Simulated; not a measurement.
# Charge state +1 of V_F (site 1) in YF3 (Pnma), part 2 of 2

Wanted: the geometry of V_F (site 1) at charge +1 in YF3 (Pnma), and the states that it brings. We take a cell of 64 host atoms with 1 F taken out.

Plane-wave PAW DFT, LDA; relaxation and single points of a defect supercell at fixed charge in a uniform background.

So far: Set-up; Geometry, LDA.

## 3. Single point on the relaxed structure

Level of this step: plane-wave PAW DFT, LDA; single point of a charged defect supercell on the structure relaxed with LDA.

This run also reports how far each state near the gap is spread.

qp1.point/input.yaml

```yaml
crystal:
  checkpoint: "../qp1.relax.run"
  host: checkpoint
total_charge: 1
basis:
  ecutwfc: 420
  xc_grid: 2
hamiltonian:
  xc: lda
kpoints:
  mp_grid: { grid: [1, 1, 1], shift: [0.25, 0.25, 0.25] }
scf:
  occupations: { method: fixed }
  max_iter: 80
output:
  forces: true
  eigenvalues: true
  charged_corrections:
    epsilon: [2.84, 2.78, 2.71]
    static_epsilon: [9.26, 9.05, 12.51]
    defect_position: [0.364083, 0.385917, 0.542989]
  eigenstates: { localisation: true }
  populations: true
  band_densities: [{ bands: [v1, v1] }, { bands: [c1, c1] }]
  write_density: true
  write_potential: true
  volumetric_format: npy
  elf: true
checkpoint:
  write: "../qp1.point.run"
  compress: false
  write_wavefunctions: false
  write_every: 100000
```

Run with:

```sh
dft run input.yaml --threads 4 --pin off --max-ram 6594MiB --backend cpu --events-out ev --progress --plain --runs-dir out
```

Numbers of over 12 decimals in the logs are rounded to 6 here.

Log:

```text
[...]
crystal.checkpoint: the structure is that of <dir>, a `relax` run, at its step 4: its result, under lda at a charge of 1 e; 63 atoms read, 0 with a starting moment; no density is read with it (checkpoint.read); crystal.structure_sha256 for this input is
[...]
Crystal: 63 atoms, lattice volume = 725.146 Å³
Basis set: ecut = 420 eV, 14155 PW (Γ), exchange–correlation on 128×128×120 points (8 copies of the dense FFT grid, shifted against one another)
Bands: 315, of which v1, the nominal top of the filled ones, is band 252 counted from 1 (251 counted from 0)
Symmetry: 1 space group operations
[...]
k-points: 1
[...]
SCF iter   1: F=—  HF=-97380.973121 eV  |F-HF|=—  |Δ(HF+E_count)|=         —  Δρ=1.79e-2  dr2=1.71e0  ethr=1.77e-3  ⟨swp⟩=5.0  Hψ=941  notcnv=0  defer=61
[...]
SCF iter   9: F=-97380.488518 eV  HF=-97380.488518 eV  |F-HF|=4.19e-9  |Δ(HF+E_count)|=   6.07e-8  Δρ=1.85e-6  dr2=2.71e-8  ethr=1.98e-11  ⟨swp⟩=12.0  Hψ=2322  notcnv=0
SCF 1 converged in 9 iterations: F = -97380.488518 eV  dr2 = 2.71e-8
[...]
SCF converged after 9 iterations
Free energy (F): -97380.488518 eV
[...]
Internal energy: -97380.488518 eV  (E = F + TS)
E sigma→0 (E₀):  -97380.488518 eV
Fermi energy:    5.715966 eV
[...]
--- Forces (eV/Å), atoms counted from 1 ---
  atom   1  Y      0.00281634     0.00058900    -0.00034770
  atom   2  Y     -0.00201857    -0.00066020     0.00114393
  [... 2 atoms left out ...]
  atom   5  Y     -0.00250629    -0.00119434     0.00160995
  [... 5 atoms left out ...]
  atom  11  F     -0.00131792     0.00159936    -0.00005628
  [... 3 atoms left out ...]
  atom  15  F      0.00032986    -0.00096037     0.00146635
  [... 12 atoms left out ...]
  atom  28  F      0.00143127    -0.00010820    -0.00064913
  [... 2 atoms left out ...]
  atom  31  F     -0.00086347     0.00021787    -0.00052638
  [... 5 atoms left out ...]
  atom  37  Y      0.00051815     0.00121840    -0.00474015
  [... 3 atoms left out ...]
  atom  41  F     -0.00086055    -0.00311113     0.00009975
  [... 5 atoms left out ...]
  atom  47  F     -0.00087272     0.00060833     0.00266900
  [... 9 atoms left out ...]
  atom  57  F     -0.00098324     0.00115476    -0.00114491
  [... 6 atoms left out ...]
  max |Σ_I F_I| component: 1.58e-5 eV/Å
[...]
F Makov-Payne    = n/a  (the rows are of the electrons' constant alone; dft place-levels tells what screens the charge)
[...]
--- Band table (eV) ---
[...]
--- Löwdin populations: 63 sites ---
  site symbol       q [e]
     0      Y      9.6416
     1      Y      9.6646
  [... 2 atoms left out ...]
     4      Y      9.6728
  [... 5 atoms left out ...]
    10      F      7.4082
  [... 3 atoms left out ...]
    14      F      7.4141
  [... 12 atoms left out ...]
    27      F      7.4081
  [... 2 atoms left out ...]
    30      F      7.4138
  [... 5 atoms left out ...]
    36      Y      9.6511
  [... 3 atoms left out ...]
    40      F      7.4058
  [... 5 atoms left out ...]
    46      F      7.4039
  [... 9 atoms left out ...]
    56      F      7.4060
  [... 6 atoms left out ...]
  spilling = 0.002718 (of n_electrons = 504.000000)
--- Band densities, each state counted as filled ---
  window                                       electrons  max residual (eV)  cut levels
  bands: [v1, v1]                               2.000000             2.4e-9           0
  bands: [c1, c1]                               2.000000             1.2e-4           0
```

Elapsed: 19 s, on 4 threads of Arm Neoverse V2, shared host; peak memory 1.3 GiB; 72 s of CPU time.

In the SCF lines HF is the Harris–Foulkes energy and dr2 the Hartree energy of the density residual, in eV; the loop may stop once dr2 is under the threshold and the program's other checks hold. Hψ counts applications of the Hamiltonian.

From eigenstates.tsv, first k-point; energies on the run's zero. The participation number counts the atoms that a state is spread over, of 63; bands count from 0.

```csv
spin,band,energy (eV),occupation,participation,largest share on,share
both,246,5.620,2.00,27.7,F14,0.10
both,247,5.636,2.00,28.2,F32,0.08
both,248,5.654,2.00,25.4,F16,0.08
both,249,5.670,2.00,31.0,F52,0.06
both,250,5.688,2.00,29.1,F52,0.07
both,251,5.716,2.00,18.9,F51,0.10
both,252,12.254,0.00,10.3,Y37,0.20
both,253,13.559,0.00,5.6,Y5,0.39
both,254,13.824,0.00,11.5,Y37,0.25
both,255,13.964,0.00,22.8,Y3,0.14
both,256,14.035,0.00,22.5,Y4,0.14
```

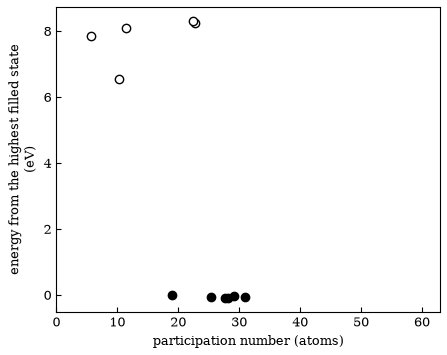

States next to the filling edge at the first k-point: energy against spread. Filled marks are occupied, open marks empty.

Under LDA at one point at (¼, ¼, ¼), the highest filled state is spread over 19 of 63 atoms, and the lowest empty one, 6.54 eV above it, is spread over 10 of 63 atoms.

Valence electrons by atom (Löwdin), nearest atoms first, with the excess over far atoms of the same element, which can also hold differences between inequivalent host sites (the log counts sites from 0):

```csv
atom,distance from the centre (Å),electrons,excess
F31,2.30,7.414,0.011
F15,2.30,7.414,0.011
Y37,2.41,9.651,-0.019
Y1,2.44,9.642,-0.028
Y5,2.62,9.673,0.003
F28,2.63,7.408,0.005
F11,2.63,7.408,0.005
F41,2.63,7.406,0.003
```

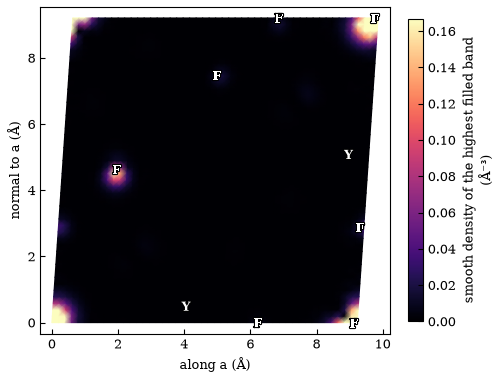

Smooth density of the highest filled band in the ab plane at fractional z = 0.541, through the centre, with atoms of Y and F within 0.45 Å of it.

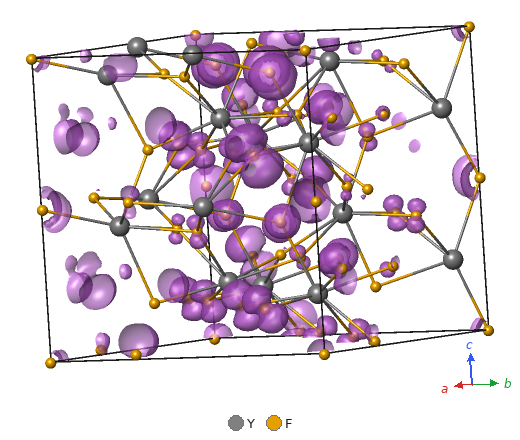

Surface of smooth density of the highest filled band = 0.016 Å⁻³, which holds about 70 % of the integral of its size. Bonds to atoms that aren't drawn are left out.

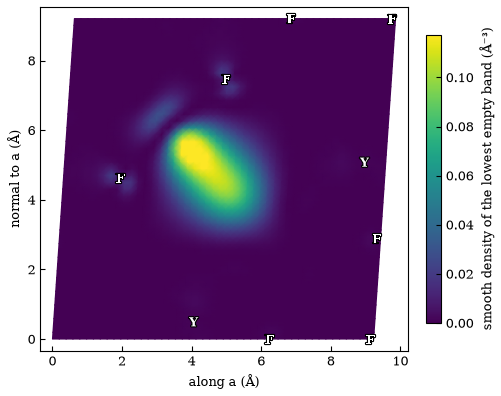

Smooth density of the lowest empty band in the ab plane at fractional z = 0.541, through the centre, with atoms of Y and F within 0.45 Å of it.

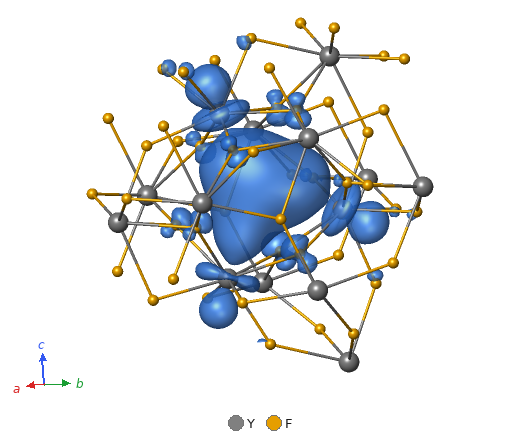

Surface of smooth density of the lowest empty band = 0.024 Å⁻³, which holds about 70 % of the integral of its size. Atoms within 5.5 Å of the centre are drawn.

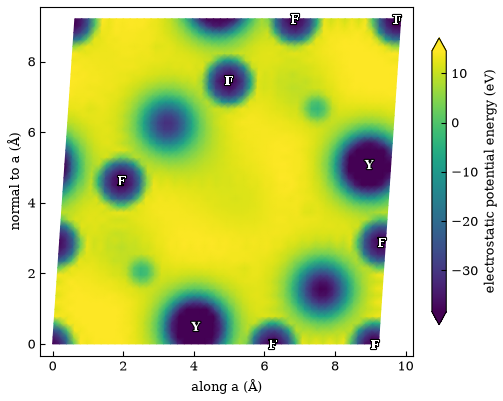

Electrostatic potential energy in the ab plane at fractional z = 0.541, through the centre, with atoms of Y and F within 0.45 Å of it. With pseudopotentials it is smooth inside the atoms' cores, unlike the true potential.

From the caveats of place-levels on the LDA run of this state at one point at (¼, ¼, ¼), each cut to its opening words:

- charge +1: how wide its charge is, is not read beside other atoms or cores, and a band state would take no correction
- charge +1: its displacements don't fall off away from the defect: farther atoms stand 0.04 Å off the host's places

## 4. What came out

```
charge                                                                 : +1
total moment                                                           : none, the run has no spin polarisation
energy gained in the first finished relaxation of this state as set up : 2.55 eV, from the randomly displaced start
largest displacement from the ideal sites                              : 0.26 Å
atoms nearest to the centre                                            : F 2.30, F 2.30, Y 2.41, Y 2.44, Y 2.62, F 2.63, F 2.63, F 2.63, F 2.63, F 2.67, F 2.67 Å
correction by place-levels, image charge and alignment (LDA)           : 0.07 eV
highest filled state at the first k-point                              : spread over 19 of 63 atoms
lowest empty state at the first k-point                                : 6.54 eV above it, spread over 10 of 63 atoms
```

In words: At charge +1 the cell relaxes by 2.55 eV from its start (a figure that depends in part on that start) in its first finished relaxation; after the last one (LDA) atoms stand up to 0.26 Å from the ideal sites; at the first k-point the highest filled state is spread over 19 of 63 atoms and the lowest empty one lies 6.54 eV above it. place-levels (LDA) holds charge +1 at 0 μB, and puts (+1/0) at 5.92 eV above the valence top, with a gap of 8.08 eV. The energy fell by 2.549 eV from the randomly displaced start; against the sites as typed, F31 ends farthest off, by 0.26 Å, once the mean shift is taken out. Limits: one k-point off the zone centre stands for the whole zone; the images are only 8.5 Å apart; LDA makes the gap too small and tends to spread out bound carriers.

[Logs are printed without paths, hosts, clocks, repeated set-up lines and the standing remarks that a program may print on its own settings, such as how far it seeks lower states.]

[Hosts, paths, dates, database ids (printed as entryN), source tags and the programs' standing remarks are cut or masked in the printed files.]

[A defect's name tells the site on which it was built; relaxed atoms can leave that site.]

[For some hosts the program warned that the k-mesh of the response run may be too coarse for force constants and the static dielectric constant; such warnings are not shown here.]
